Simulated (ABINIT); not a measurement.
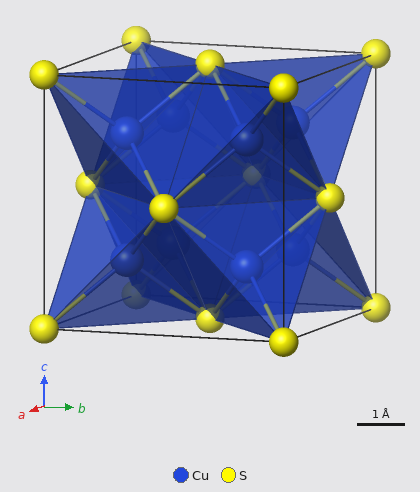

Fig. 1: The structure as given in the input (polyhedral view of the cell 4 times as large as that of the calculation, set on its symmetry axes, seen slightly off an axis; polyhedra are completed across the faces of the cell).

**Optical-spectrum calculation, with input and output: Cu2S (part 1 of 2)**

- system: Cu2S (3 atoms in the cell)
- method: Kohn-Sham DFT of a periodic cell, PBEsol, PseudoDojo NC SR PBEsol v0.4.1 standard, no spin polarisation (ABINIT 10.8.3)

The structure derives from a Materials Project entry.

Input file
```
# Datasets
ndtset 3

# Pseudopotentials
pp_dirpath "./"
pseudos "Cu.upf, S.upf"

# Structure
acell 3*1.0 Angstrom
rprim
     0.0000000000     2.7764780000     2.7764780000
     2.7764780000     0.0000000000     2.7764780000
     2.7764780000     2.7764780000     0.0000000000
ntypat 2
znucl 29 16
natom 3
typat 1 1 2
xred
            1/4            1/4            1/4
            3/4            3/4            3/4
            0.0            0.0            0.0

# Plane-wave basis
ecut 42.0

# k points
ngkpt 6 6 6
nshiftk 4
shiftk
     0.5000000000     0.5000000000     0.5000000000
     0.5000000000     0.0000000000     0.0000000000
     0.0000000000     0.5000000000     0.0000000000
     0.0000000000     0.0000000000     0.5000000000
istwfk *1

# Exchange and correlation
ixc -116133

# Bands and occupations
occopt 3
tsmear 0.05 eV

# SCF cycle
nstep 80

# Output
iomode 3
prteig 0
prtebands 0

# Dataset 1: ground state
nband1 27
tolvrs1 1.0e-12
prtden1 1
prtwf1 0
kptopt1 1

# Dataset 2: empty bands at fixed density
iscf2 -3
getden2 1
nband2 34
nbdbuf2 4
tolwfr2 1.0e-12
nstep2 120
prtden2 0
kptopt2 1

# Dataset 3: wave functions and velocity matrix elements in the full zone
optdriver3 8
wfk_task3 "wfk_optics_fullbz"
getwfk3 2
nband3 30
kptopt3 1
prtevk3 1
inclvkb3 2
```

File optic.abi
```
&FILES
 ddkfile_1 = 'runo_DS3_1_EVK.nc',
 ddkfile_2 = 'runo_DS3_2_EVK.nc',
 ddkfile_3 = 'runo_DS3_3_EVK.nc',
 wfkfile = 'runo_DS3_WFK.nc'
/
&PARAMETERS
 broadening = 0.007350,
 domega = 0.002,
 maxomega = 0.8,
 scissor = 0.000000,
 tolerance = 0.002
/
&COMPUTATIONS
 num_lin_comp = 1,
 lin_comp = 11,
 num_nonlin_comp = 0
/
```

Run as:
```bash
abinit run.abi > log 2>&1
optic optic.abi > optic.log 2>&1
```

What the program printed
```
.Version 10.8.3 of ABINIT
 DATASET    1 : space group Fm -3 m (#225); Bravais cF (face-center cubic)
================================================================================
 Values of the parameters that define the memory need for DATASET  1.
     intxc =       0    ionmov =       0      iscf =       7    lmnmax =       6
     lnmax =       6     mgfft =      45  mpssoang =       3    mqgrid =    3001
     natom =       3  nloc_mem =       1    nspden =       1   nspinor =       1
    nsppol =       1      nsym =      48    n1xccc =    2501    ntypat =       2
    occopt =       3   xclevel =       2
       mpw =        3770          nfft =       91125          nkpt =          28
================================================================================
================================================================================

 DATASET    2 : space group Fm -3 m (#225); Bravais cF (face-center cubic)
================================================================================
 Values of the parameters that define the memory need for DATASET  2.
     intxc =       0    ionmov =       0      iscf =      -3    lmnmax =       6
     lnmax =       6     mgfft =      45  mpssoang =       3    mqgrid =    3001
     natom =       3  nloc_mem =       1    nspden =       1   nspinor =       1
    nsppol =       1      nsym =      48    n1xccc =    2501    ntypat =       2
    occopt =       3   xclevel =       2
       mpw =        3770          nfft =       91125          nkpt =          28
================================================================================
================================================================================

 DATASET    3 : space group Fm -3 m (#225); Bravais cF (face-center cubic)
================================================================================
 Values of the parameters that define the memory need for DATASET  3.
     intxc =       0    ionmov =       0      iscf =       7    lmnmax =       6
     lnmax =       6     mgfft =      45  mpssoang =       3    mqgrid =    3001
     natom =       3  nloc_mem =       1    nspden =       1   nspinor =       1
    nsppol =       1      nsym =      48    n1xccc =    2501    ntypat =       2
    occopt =       3   xclevel =       2
       mpw =        3770          nfft =       91125          nkpt =          28
================================================================================
================================================================================

--------------------------------------------------------------------------------
------------- Echo of variables that govern the present computation ------------
--------------------------------------------------------------------------------
 -outvars: echo values of preprocessed input variables --------
            acell      1.8897261259E+00  1.8897261259E+00  1.8897261259E+00 Bohr
              amu      6.35460000E+01  3.20660000E+01
             ecut      4.20000000E+01 Hartree
           getden1          0
           getden2          1
           getden3          0
           getwfk1          0
           getwfk2          0
           getwfk3          2
             iscf1          7
             iscf2         -3
             iscf3          7
              ixc     -116133
           jdtset        1    2    3
         kptrlatt        6   -6    6     -6    6    6     -6   -6    6
          kptrlen      6.29613962E+01
            natom           3
            nband1         27
            nband2         34
            nband3         30
           nbdbuf1          0
           nbdbuf2          4
           nbdbuf3          0
           ndtset           3
            ngfft          45      45      45
             nkpt          28
            nstep1         80
            nstep2        120
            nstep3         80
             nsym          48
           ntypat           2
           occopt           3
        optdriver1          0
        optdriver2          0
        optdriver3          8
           prtden1          1
           prtden2          0
           prtden3          1
        prtebands           0
           prteig           0
           prtevk1          0
           prtevk2          0
           prtevk3          1
            prtwf1          0
            prtwf2          1
            prtwf3          1
            rprim      0.0000000000E+00  2.7764780000E+00  2.7764780000E+00
                       2.7764780000E+00  0.0000000000E+00  2.7764780000E+00
                       2.7764780000E+00  2.7764780000E+00  0.0000000000E+00
           shiftk      5.00000000E-01  5.00000000E-01  5.00000000E-01
          spgroup         225
           tolvrs1     1.00000000E-12
           tolvrs2     0.00000000E+00
           tolvrs3     0.00000000E+00
           tolwfr1     0.00000000E+00
           tolwfr2     1.00000000E-12
           tolwfr3     0.00000000E+00
           tsmear      1.83746611E-03 Hartree
            typat      1  1  2
         wfk_task1          0
         wfk_task2          0
         wfk_task3          7
           xangst      1.3882390000E+00  1.3882390000E+00  1.3882390000E+00
                       4.1647170000E+00  4.1647170000E+00  4.1647170000E+00
                       0.0000000000E+00  0.0000000000E+00  0.0000000000E+00
            xcart      2.6233915073E+00  2.6233915073E+00  2.6233915073E+00
                       7.8701745219E+00  7.8701745219E+00  7.8701745219E+00
                       0.0000000000E+00  0.0000000000E+00  0.0000000000E+00
             xred      2.5000000000E-01  2.5000000000E-01  2.5000000000E-01
                       7.5000000000E-01  7.5000000000E-01  7.5000000000E-01
                       0.0000000000E+00  0.0000000000E+00  0.0000000000E+00
            znucl       29.00000   16.00000

================================================================================

 chkinp: Checking input parameters for consistency, jdtset=   1.

 chkinp: Checking input parameters for consistency, jdtset=   2.

 chkinp: Checking input parameters for consistency, jdtset=   3.

================================================================================
== DATASET  1 ==================================================================

--- !DatasetInfo
iteration_state: {dtset: 1, }
dimensions: {natom: 3, nkpt: 28, mband: 27, nsppol: 1, nspinor: 1, nspden: 1, mpw: 3770, }
cutoff_energies: {ecut:  42.0, pawecutdg:  -1.0, }
electrons: {nelect:   4.40000000E+01, charge:   0.00000000E+00, occopt:   3.00000000E+00, tsmear:   1.83746611E-03, }
meta: {optdriver: 0, ionmov: 0, optcell: 0, iscf: 7, paral_kgb: 0, }
...

 Real(R)+Recip(G) space primitive vectors, cartesian coordinates (Bohr,Bohr^-1):
 R(1)=  0.0000000  5.2467830  5.2467830  G(1)= -0.0952965  0.0952965  0.0952965
 R(2)=  5.2467830  0.0000000  5.2467830  G(2)=  0.0952965 -0.0952965  0.0952965
 R(3)=  5.2467830  5.2467830  0.0000000  G(3)=  0.0952965  0.0952965 -0.0952965
 Unit cell volume ucvol=  2.8887457E+02 bohr^3
 Angles (23,13,12)=  6.00000000E+01  6.00000000E+01  6.00000000E+01 degrees

 getcut: wavevector=  0.0000  0.0000  0.0000  ngfft=  45  45  45
         ecut(hartree)=     42.000   => boxcut(ratio)=   2.03261

--- Pseudopotential description ------------------------------------------------
- pspini: atom type   1  psp file is ./Cu.upf
  29.00000  19.00000  180301                  znucl, zion, pspdat
12 -116133 2 -1 1492                          pspcod,pspxc,lmax,lloc,mmax
     nproj     2     2     2

- pspini: atom type   2  psp file is ./S.upf
  16.00000   6.00000  180301                  znucl, zion, pspdat
12 -116133 2 -1 1146                          pspcod,pspxc,lmax,lloc,mmax
     nproj     2     2     2

   2.28748048E+03                                ecore*ucvol(ha*bohr**3)
--------------------------------------------------------------------------------

================================================================================

--- !BeginCycle
iteration_state: {dtset: 1, }
solver: {iscf: 7, nstep: 80, nline: 4, wfoptalg: 0, }
tolerances: {tolvrs: 1.00E-12, }
...

     iter   Etot(hartree)      deltaE(h)  residm     vres2
 ETOT  1  -385.33115987367    -3.853E+02 3.009E-01 1.285E+04
 ETOT  2  -385.11735838330     2.138E-01 2.043E-01 2.951E+04
 ETOT  3  -389.21101782372    -4.094E+00 4.641E-02 4.314E+03
 ETOT  4  -389.67445544214    -4.634E-01 4.028E-02 1.511E+03
 ETOT  5  -389.85009529716    -1.756E-01 4.590E-03 4.925E+02
 ETOT  6  -389.89979013984    -4.969E-02 1.577E-03 2.177E+02
 ETOT  7  -389.93783015472    -3.804E-02 1.498E-03 1.095E+01
 ETOT  8  -389.93995271666    -2.123E-03 1.954E-04 3.431E-02
 ETOT  9  -389.93995509551    -2.379E-06 2.238E-04 4.235E-02
 ETOT 10  -389.93996212584    -7.030E-06 3.041E-05 5.741E-03
 ETOT 11  -389.93996338433    -1.258E-06 4.321E-05 1.112E-04
 ETOT 12  -389.93996341010    -2.577E-08 6.331E-06 4.739E-06
 ETOT 13  -389.93996341093    -8.256E-10 8.471E-06 1.530E-06
 ETOT 14  -389.93996341127    -3.480E-10 3.543E-06 1.400E-09
 ETOT 15  -389.93996341126     1.455E-11 1.693E-06 5.561E-11
 ETOT 16  -389.93996341124     1.660E-11 2.027E-06 9.236E-12
 ETOT 17  -389.93996341125    -8.015E-12 8.784E-07 2.392E-13

 At SCF step   17       vres2   =  2.39E-13 < tolvrs=  1.00E-12 =>converged.

 Cartesian components of stress tensor (hartree/bohr^3)
  sigma(1 1)=  1.98897634E-04  sigma(3 2)=  0.00000000E+00
  sigma(2 2)=  1.98897634E-04  sigma(3 1)=  0.00000000E+00
  sigma(3 3)=  1.98897634E-04  sigma(2 1)=  0.00000000E+00

--- !ResultsGS
iteration_state: {dtset: 1, }
comment   : Summary of ground state results
lattice_vectors:
- [  0.0000000,   5.2467830,   5.2467830, ]
- [  5.2467830,   0.0000000,   5.2467830, ]
- [  5.2467830,   5.2467830,   0.0000000, ]
lattice_lengths: [   7.42007,    7.42007,    7.42007, ]
lattice_angles: [ 60.000,  60.000,  60.000, ] # degrees, (23, 13, 12)
lattice_volume:   2.8887457E+02
convergence: {deltae: -8.015E-12, res2:  2.392E-13, residm:  8.784E-07, diffor: null, }
etotal    :  -3.89939963E+02
entropy   :   0.00000000E+00
fermie    :   3.07717001E-01
cartesian_stress_tensor: # hartree/bohr^3
- [  1.98897634E-04,   0.00000000E+00,   0.00000000E+00, ]
- [  0.00000000E+00,   1.98897634E-04,   0.00000000E+00, ]
- [  0.00000000E+00,   0.00000000E+00,   1.98897634E-04, ]
pressure_GPa:  -5.8518E+00
xred      :
- [  2.5000E-01,   2.5000E-01,   2.5000E-01, Cu]
- [  7.5000E-01,   7.5000E-01,   7.5000E-01, Cu]
- [  0.0000E+00,   0.0000E+00,   0.0000E+00,  S]
cartesian_forces: # hartree/bohr
- [ -1.02639854E-28,   5.13199272E-29,  -2.56599636E-29, ]
- [  7.69798908E-29,  -2.56599636E-29,   5.13199272E-29, ]
- [  2.56599636E-29,  -2.56599636E-29,  -2.56599636E-29, ]
force_length_stats: {min:   4.44443607E-29, max:   1.17588726E-28, mean:   8.60146262E-29, }
...

 Integrated electronic density in atomic spheres:
```
